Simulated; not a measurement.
**Ba₂FeMoO₆: single-point calculation**

System: Ba₂FeMoO₆ (10 atoms in the cell).
Method: DFT, PBEsol, plane waves, PAW, spin-polarised.

The structure derives from an entry of the Crystallography Open Database. Figures and captions count atoms from 1; the log counts them from 0 in places.

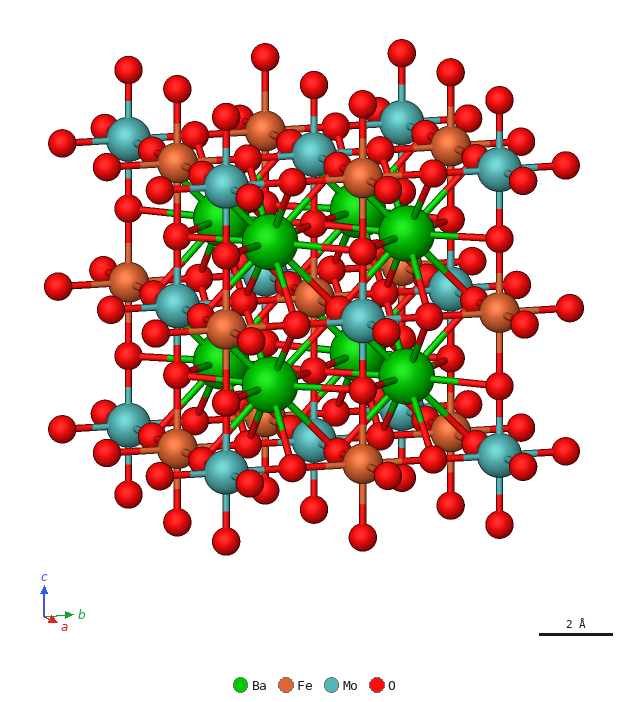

Fig. 1: The structure (ball-and-stick view of the cell 4 times as large as that of the calculation, set on its symmetry axes, seen slightly off an axis; bonded neighbours outside the cell are drawn too). An atom can appear more than once, as a periodic image.

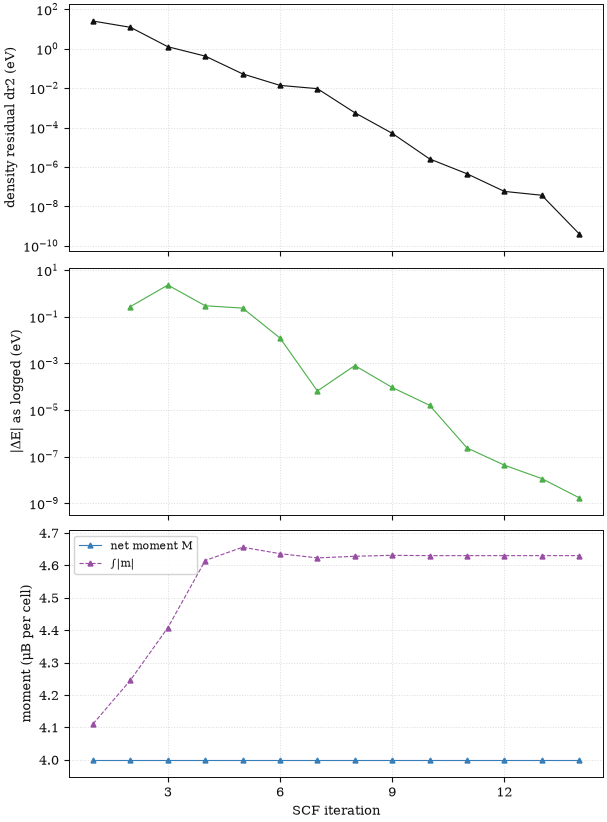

Fig. 2: Convergence of the self-consistent field: density residual dr2, size of the energy change and magnetic moment against the SCF iteration. The residual falls at every step. The net moment stays at 4.0 μB per cell.

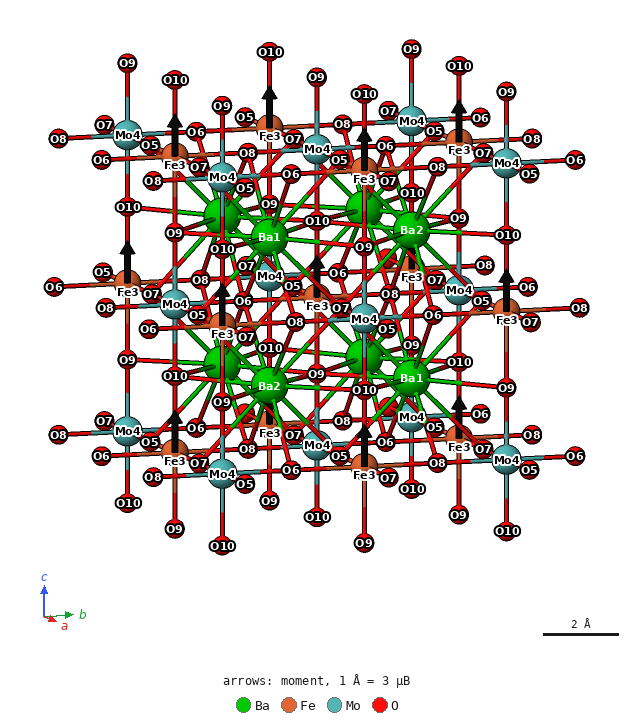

Fig. 3: Magnetic moments of the sites as black arrows (ball-and-stick view of the cell 4 times as large as that of the calculation, set on its symmetry axes, seen slightly off an axis; bonded neighbours outside the cell are drawn too; atoms are numbered from 1 in the order of the input); small moments hardly show. The run is collinear, so the axis drawn is arbitrary. Site moments: Fe3 (3.51 μB); Mo4 (−0.15 μB); all 6 O atoms (0.08 μB). They are counted near the atoms and needn't add up to the moment of the cell.

The input that produced these results follows, with the program's output.

### Input
```yaml
crystal:
  lattice:
    - [0.0, 4.0059172479, 4.0059172479]
    - [4.0059172479, 0.0, 4.0059172479]
    - [4.0059172479, 4.0059172479, 0.0]
  atoms:
    - { symbol: Ba, position: [0.25, 0.25, 0.25] }
    - { symbol: Ba, position: [0.75, 0.75, 0.75] }
    - { symbol: Fe, position: [0.5, 0.5, 0.5], spin: 3.88 }
    - { symbol: Mo, position: [0.0, 0.0, 0.0], spin: -0.18 }
    - { symbol: O, position: [0.7575552606, 0.2424447394, 0.2424447394] }
    - { symbol: O, position: [0.2424447394, 0.7575552606, 0.2424447394] }
    - { symbol: O, position: [0.2424447394, 0.7575552606, 0.7575552606] }
    - { symbol: O, position: [0.7575552606, 0.2424447394, 0.7575552606] }
    - { symbol: O, position: [0.2424447394, 0.2424447394, 0.7575552606] }
    - { symbol: O, position: [0.7575552606, 0.7575552606, 0.2424447394] }
basis:
  ecutwfc: 420
  xc_grid: 4
kpoints:
  mp_grid: { grid: [8, 8, 8] }
hamiltonian:
  xc: pbesol
scf:
  occupations: { method: gaussian, width: 0.1 }
output:
  forces: true
  eigenvalues: true
  stress: true
magnetization:
  spin_polarized: true
```

Run as:
```bash
dft run input.yaml --threads 1 --pin off --max-ram 2560MiB --backend cpu --events-out ev --progress --plain --runs-dir out
```

### Log
```
Engine: dft, aarch64-unknown-linux-gnu
Pseudopotentials: kind: paw
Pseudopotential: Ba, paw, valence charge 10, recommended cutoff 420 eV (normal), Ba.paw
Pseudopotential: Fe, paw, valence charge 16, recommended cutoff 420 eV (normal), Fe.paw
Pseudopotential: Mo, paw, valence charge 14, recommended cutoff 420 eV (normal), Mo.paw
Pseudopotential: O, paw, valence charge 6, recommended cutoff 420 eV (normal), O.paw
Functional definition: PBEsol
  exchange = pbesol_x
  correlation = pbesol_c
Crystal: 10 atoms, lattice volume = 128.569 Å³
Basis set: ecut = 420 eV, 2565 PW (Γ), exchange–correlation on 160×160×160 points (64 copies of the dense FFT grid, shifted against one another)
Bands: 56, of which v1, the nominal top of the filled ones, is band 43 counted from 1 (42 counted from 0)
Symmetry: 48 space group operations
Space group: Fm-3m (ITA 225), of the structure as read, at distance tolerance 5.0e-5 Å
Magnetic group: BNS 225.116 (UNI 1618), of the structure as read, at distance tolerance 5.0e-5 Å
k-points: 29 of 512
Non-local potential: Ba, projectors of the file, l = 0: 3, l = 1: 2, l = 2: 2, l = 3: 2
Non-local potential: Fe, projectors of the file, l = 0: 3, l = 1: 2, l = 2: 3, l = 3: 1
Non-local potential: Mo, projectors of the file, l = 0: 3, l = 1: 2, l = 2: 2, l = 3: 1
Non-local potential: O, projectors of the file, l = 0: 2, l = 1: 2, l = 2: 1
PAW form: soft (Blöchl's): semilocal exchange-correlation on the pseudo side does not see the compensation charge
PAW frozen core: Ba, regenerated for the run's functional, and the local potential with it (the file was generated under x = pbe(κ = 0.804, μ = 0.2195149727645171), c = pbe(β = 0.06672455060314922))
PAW frozen core: Fe, regenerated for the run's functional, and the local potential with it (the file was generated under x = pbe(κ = 0.804, μ = 0.2195149727645171), c = pbe(β = 0.06672455060314922))
PAW frozen core: Mo, regenerated for the run's functional, and the local potential with it (the file was generated under x = pbe(κ = 0.804, μ = 0.2195149727645171), c = pbe(β = 0.06672455060314922))
PAW frozen core: O, regenerated for the run's functional, and the local potential with it (the file was generated under x = pbe(κ = 0.804, μ = 0.2195149727645171), c = pbe(β = 0.06672455060314922))
PAW one-centre angular grid: Ba, 194 points (default); XC on 64 Gauss nodes
PAW one-centre angular grid: Fe, 590 points (default); XC on 64 Gauss nodes
PAW one-centre angular grid: Mo, 590 points (default); XC on 64 Gauss nodes
PAW one-centre angular grid: O, 110 points (default); XC on 64 Gauss nodes
Initial density: superposition of atomic densities (chi_scale 0.1, normalization cell, long waves kept (reshape's long-wave potential 0.00 eV rms))
Starting moments: Σ|m| = 4.06 μB on 2 of 10 sites
Initial wavefunctions: pseudopotential atomic-orbital guess
Functional: x = pbesol(κ = 0.804, μ = 0.12345679012345678), c = pbesol(β = 0.046)
SCF iter   1: F=—  HF=-24447.752502 eV  |F-HF|=—  |Δ(HF+E_count)|=         —  Δρ=5.34e-2 (↑5.34e-2 ↓5.09e-2)  dr2=2.55e1  dr2_m=1.88e-1  M=4.000 μB ∫|m|=4.111 μB  β_m=0.30  ethr=3.10e-3  ⟨swp⟩=11.3  Hψ=16256  notcnv=0
Mixer restart at iter 1: flushing history
preconditioner: auto → Kerker (q_TF=auto, 2.551 Å⁻¹)  [metal: Δε(μ)=0.054 eV  Ē_g=11.901 eV  σ=0.100 eV  W_gap=0.30  n_scr=26 (ndim 8)  ℏωp=26.6 eV  f_vac=0.000  D(μ)=2.71/eV (n_scr^D=14)]
spin=Collinear: Kerker preconditioning applied to the charge; magnetization (m = ρ↑ − ρ↓) channel mixes plain (no charge-response kernel on spin).
SCF iter   2: F=—  HF=-24447.477861 eV  |F-HF|=—  |Δ(HF+E_count)|=   2.75e-1  Δρ=3.36e-2 (↑3.36e-2 ↓3.31e-2)  dr2=1.23e1  dr2_m=1.06e-1  M=4.000 μB ∫|m|=4.246 μB  β_m=0.54  ethr=3.10e-3  ⟨swp⟩=3.1  Hψ=7000  notcnv=0  defer=348
SCF iter   3: F=—  HF=-24445.180088 eV  |F-HF|=—  |Δ(HF+E_count)|=    2.30e0  Δρ=1.24e-2 (↑1.24e-2 ↓1.12e-2)  dr2=1.27e0  dr2_m=1.14e-2  M=4.000 μB ∫|m|=4.408 μB  β_m=0.54  ethr=3.10e-3  ⟨swp⟩=4.7  Hψ=8003  notcnv=0  defer=359
SCF iter   4: F=—  HF=-24444.883234 eV  |F-HF|=—  |Δ(HF+E_count)|=   2.97e-1  Δρ=1.07e-2 (↑6.11e-3 ↓1.07e-2)  dr2=4.25e-1  dr2_m=1.30e-2  M=4.000 μB ∫|m|=4.615 μB  β_m=0.77  ethr=1.48e-3  ⟨swp⟩=4.1  Hψ=6121  notcnv=0  defer=383
SCF iter   5: F=—  HF=-24445.119099 eV  |F-HF|=—  |Δ(HF+E_count)|=   2.36e-1  Δρ=2.57e-3 (↑2.13e-3 ↓2.57e-3)  dr2=5.32e-2  dr2_m=1.10e-3  M=4.000 μB ∫|m|=4.656 μB  β_m=0.88  ethr=4.95e-4  ⟨swp⟩=3.8  Hψ=6567  notcnv=0  defer=379
SCF iter   6: F=—  HF=-24445.106790 eV  |F-HF|=—  |Δ(HF+E_count)|=   1.23e-2  Δρ=2.12e-3 (↑1.26e-3 ↓2.12e-3)  dr2=1.39e-2  dr2_m=9.18e-4  M=4.000 μB ∫|m|=4.636 μB  β_m=0.94  ethr=6.19e-5  ⟨swp⟩=2.1  Hψ=5558  notcnv=0  defer=379
SCF iter   7: F=—  HF=-24445.106724 eV  |F-HF|=—  |Δ(HF+E_count)|=   6.60e-5  Δρ=1.89e-3 (↑1.08e-3 ↓1.89e-3)  dr2=9.47e-3  dr2_m=4.42e-4  M=4.000 μB ∫|m|=4.623 μB  β_m=0.91  ethr=1.62e-5  ⟨swp⟩=2.0  Hψ=5360  notcnv=0  defer=379
SCF iter   8: F=—  HF=-24445.105912 eV  |F-HF|=—  |Δ(HF+E_count)|=   8.12e-4  Δρ=2.59e-4 (↑2.21e-4 ↓2.59e-4)  dr2=5.70e-4  dr2_m=2.04e-6  M=4.000 μB ∫|m|=4.628 μB  β_m=0.90  ethr=1.10e-5  ⟨swp⟩=2.0  Hψ=5814  notcnv=0  defer=379
SCF iter   9: F=—  HF=-24445.105819 eV  |F-HF|=—  |Δ(HF+E_count)|=   9.34e-5  Δρ=1.58e-4 (↑6.75e-5 ↓1.58e-4)  dr2=5.14e-5  dr2_m=3.66e-6  M=4.000 μB ∫|m|=4.631 μB  β_m=0.95  ethr=6.63e-7  ⟨swp⟩=2.0  Hψ=5140  notcnv=0  defer=379
SCF iter  10: F=—  HF=-24445.105803 eV  |F-HF|=—  |Δ(HF+E_count)|=   1.61e-5  Δρ=2.27e-5 (↑1.98e-5 ↓2.27e-5)  dr2=2.58e-6  dr2_m=4.60e-8  M=4.000 μB ∫|m|=4.630 μB  β_m=0.97  ethr=5.98e-8  ⟨swp⟩=1.9  Hψ=4929  notcnv=0  defer=379
SCF iter  11: F=—  HF=-24445.105803 eV  |F-HF|=—  |Δ(HF+E_count)|=   2.40e-7  Δρ=1.22e-5 (↑1.00e-5 ↓1.22e-5)  dr2=4.55e-7  dr2_m=5.18e-9  M=4.000 μB ∫|m|=4.630 μB  β_m=0.90  ethr=3.00e-9  ⟨swp⟩=2.0  Hψ=5746  notcnv=0  defer=379
SCF iter  12: F=—  HF=-24445.105803 eV  |F-HF|=—  |Δ(HF+E_count)|=   4.36e-8  Δρ=3.14e-6 (↑2.57e-6 ↓3.14e-6)  dr2=5.78e-8  dr2_m=4.22e-10  M=4.000 μB ∫|m|=4.630 μB  β_m=0.91  ethr=5.28e-10  ⟨swp⟩=2.0  Hψ=5787  notcnv=0  defer=379
iter 13 met the thresholds in force, and the SCF goes on: an eigenvalue changes by 0.94 meV, over its tolerance of 0.50 meV (output.eigenvalues, Limitations)
SCF iter  13: F=-24445.105803 eV  HF=-24445.105803 eV  |F-HF|=3.18e-8  |Δ(HF+E_count)|=   1.16e-8  Δρ=2.93e-6 (↑1.14e-6 ↓2.93e-6)  dr2=3.69e-8  dr2_m=1.32e-9  M=4.000 μB ∫|m|=4.630 μB  β_m=0.96  ethr=6.72e-11  ⟨swp⟩=19.7  Hψ=20715  notcnv=0
SCF iter  14: F=-24445.105803 eV  HF=-24445.105803 eV  |F-HF|=3.02e-10  |Δ(HF+E_count)|=   1.75e-9  Δρ=2.71e-7 (↑2.71e-7 ↓2.61e-7)  dr2=4.10e-10  dr2_m=1.38e-12  M=4.000 μB ∫|m|=4.630 μB  ethr=4.29e-11  ⟨swp⟩=2.0  Hψ=7673  notcnv=0
SCF 1 converged in 14 iterations: F = -24445.105803 eV  dr2 = 4.10e-10
  greatest PAW one-centre occupation: 1.004 electrons in one spin orbital (limit 2), on the Fe atom at site 2 (counted from 0), in its partial waves of l = 1
SCF converged after 14 iterations
an eigenvalue changed by more than its tolerance at an iteration that met the thresholds in force, so the SCF went on 1 time: the last check found none over its tolerance
Magnetization: 4.0000 μB (45.0000 up, 41.0000 down)
Absolute magnetization: 4.6347 μB (∫|ρ↑−ρ↓|, with the PAW one-centre terms)
Spin contamination: 0.2769 ħ² per cell (⟨S²⟩ above its minimum at these occupations)
Per-site moments (μB) at R_I (Å): [(-0.004545240446540272, 1.168718900696086), (-0.00454524044654033, 1.1687189006960856), (3.511188680579802, 0.8511896750980584), (-0.15090941348259687, 0.8012511896606916), (0.08310282863973929, 0.8012511896606916), (0.08310282863973917, 0.8012511896606916), (0.08310282863973929, 0.8012511896606918), (0.08310282863973921, 0.8012511896606918), (0.08310282863973921, 0.8012511896606916), (0.08310282863973921, 0.8012511896606918)]
Free energy (F): -24445.105803 eV
Harris-Foulkes:  -24445.105803 eV  (|F-HF|=3.02e-10)
Internal energy: -24445.101626 eV  (E = F + TS)
E sigma→0 (E₀):  -24445.103714 eV
Entropy (-TS):   -0.004178 eV (-0.418 meV/atom)
Fermi energy:    12.789354 eV
--- Per-component energies (eV) ---
  E_band       = -395.300161
  E_kinetic    = 2168.202856
  E_local      = -6534.118427  (includes V_loc(G=0)·N_el)
  E_nonlocal   = 776.593698
  E_hartree    = 2568.318315
  E_xc         = -1071.237607
  E_vxc        = -1213.305006  (∫ρ·V_xc dr)
  E_paw        = -15673.507202  (= ΣΔE_a)
  E_vpaw       = -729.325607  (= ΣTr[D̂ρ^β])
  E_aug_tail   = 0.014602  (compensation charges beyond the density's cutoff)
  E_ewald      = -6680.270956
  E_core_change = 0.903095  (= ΣΔE_core)
  E_smearing   = -0.004178  (= −TS)
  E_closure    = 0.000000  (closes the sum)
  Σ components = -24445.105803   (vs F -24445.105803, Δ=0.00e0)
--- Forces (eV/Å), atoms counted from 1 ---
  atom   1  Ba     0.00000000    -0.00000000    -0.00000000
  atom   2  Ba    -0.00000000     0.00000000     0.00000000
  atom   3  Fe     0.00000000    -0.00000000     0.00000000
  atom   4  Mo    -0.00000000     0.00000000     0.00000000
  atom   5  O     -0.00055289    -0.00000000     0.00000000
  atom   6  O     -0.00000000    -0.00055289     0.00000000
  atom   7  O      0.00055289     0.00000000     0.00000000
  atom   8  O     -0.00000000     0.00055289     0.00000000
  atom   9  O     -0.00000000     0.00000000    -0.00055289
  atom  10  O     -0.00000000     0.00000000     0.00055289
  max |Σ_I F_I| component: 2.71e-17 eV/Å
--- Stress (GPa, compression-positive) ---
       -0.006065      -0.000000      -0.000000
       -0.000000      -0.006065      -0.000000
        0.000000       0.000000      -0.006065
  P = ⅓ Tr σ = -0.0061 GPa (-0.061 kbar)
--- Band table (eV; the first three rows and the last of 58) ---
  k-point 0 ↑: bands = ["-77.0813", "-50.2270", "-43.2376", "-43.2376", "-43.2376", "-24.3979", "-24.3979", "-24.3979", "-13.9388", "-13.6651", "-6.3776", "-5.7868", "-5.7868", "-5.3384", "-5.3384", "-5.3384", "0.1036", "0.1036", "0.1036", "0.8691", "0.8691", "0.8691", "5.4412", "5.6976", "5.6976", "7.5113", "7.5113", "7.5113", "8.1156", "8.1156", "8.1156", "9.3571", "9.3571", "9.3571", "9.3908", "9.3908", "9.3908", "10.2933", "10.2933", "10.2933", "10.5468", "10.5468", "10.5468", "10.7272", "10.7272", "13.7266", "13.7266", "13.7266", "15.7237", "15.7237", "17.3425", "17.3425", "17.3425", "17.5555", "18.9179", "18.9179"]
  k-point 1 ↑: bands = ["-77.0813", "-50.2270", "-43.2376", "-43.2376", "-43.2376", "-24.3980", "-24.3979", "-24.3979", "-13.9252", "-13.6731", "-6.3795", "-5.8042", "-5.8042", "-5.4151", "-5.3299", "-5.3299", "0.1590", "0.1590", "0.2467", "0.8709", "0.8709", "0.9418", "5.5511", "5.7478", "5.7478", "7.3709", "7.4973", "7.4973", "7.9376", "7.9958", "7.9958", "8.8836", "8.8836", "9.2644", "9.4274", "9.7235", "9.7235", "10.0700", "10.0700", "10.1777", "10.4507", "10.4507", "10.5007", "11.1098", "11.1098", "13.7091", "13.7294", "13.7294", "15.9407", "15.9407", "17.4939", "17.4939", "17.5355", "17.8247", "18.8489", "18.8489"]
  k-point 2 ↑: bands = ["-77.0813", "-50.2270", "-43.2376", "-43.2376", "-43.2376", "-24.3984", "-24.3980", "-24.3980", "-13.8879", "-13.6965", "-6.3749", "-5.8433", "-5.8433", "-5.6021", "-5.3119", "-5.3119", "0.3074", "0.3074", "0.6106", "0.8629", "0.8629", "1.1202", "5.8441", "5.8883", "5.8883", "7.0518", "7.4573", "7.4573", "7.4953", "7.6890", "7.6890", "8.3997", "8.3997", "8.8577", "9.5327", "9.6628", "9.6628", "10.0774", "10.1619", "10.1619", "10.2208", "10.2208", "10.3722", "11.6464", "11.6464", "13.6633", "13.7173", "13.7173", "16.5205", "16.5205", "17.7869", "17.7869", "18.0253", "18.3273", "18.7390", "18.7390"]
  k-point 28 ↓: bands = ["-72.7709", "-50.4009", "-39.0268", "-39.0268", "-39.0268", "-24.5837", "-24.5837", "-24.5834", "-13.7778", "-13.7778", "-6.2743", "-6.1794", "-5.6729", "-5.2642", "-5.2491", "-5.2491", "0.9201", "0.9201", "1.0197", "1.0510", "1.1230", "1.1709", "5.4101", "6.3006", "6.6297", "6.6297", "6.9135", "7.2393", "7.9016", "7.9909", "7.9909", "8.9521", "9.1585", "9.1585", "9.3009", "9.3009", "9.5000", "9.5405", "10.2173", "10.2173", "12.9250", "12.9250", "13.4674", "13.8006", "13.8006", "13.9860", "14.4183", "14.5443", "17.4050", "18.2919", "18.2919", "18.3736", "19.1660", "19.3404", "19.3404", "19.4966"]
```

### Results in brief

| quantity | value |
| --- | --- |
| outcome | converged |
| space group (tolerance 0.01 Å) | Fm-3m (225) |
| electrons treated | 86 |
| free energy | −24445.1058 eV |
| Fermi energy | 12.789 eV |
| gap on the k-point mesh | none (metallic) |
| net moment of the cell | 4.00 μB |
| integrated absolute moment | 4.63 μB |
| pressure | −0.01 GPa |
| largest force (length of the vector) | 0.001 eV/Å |
| hardware | 1 thread of Arm Neoverse V1, 24 GiB of memory available, shared host |
| wall time | 59 s |
| peak memory | 0.79 GiB |

Settings chosen away from the usual ones: basis.xc_grid set to 4.
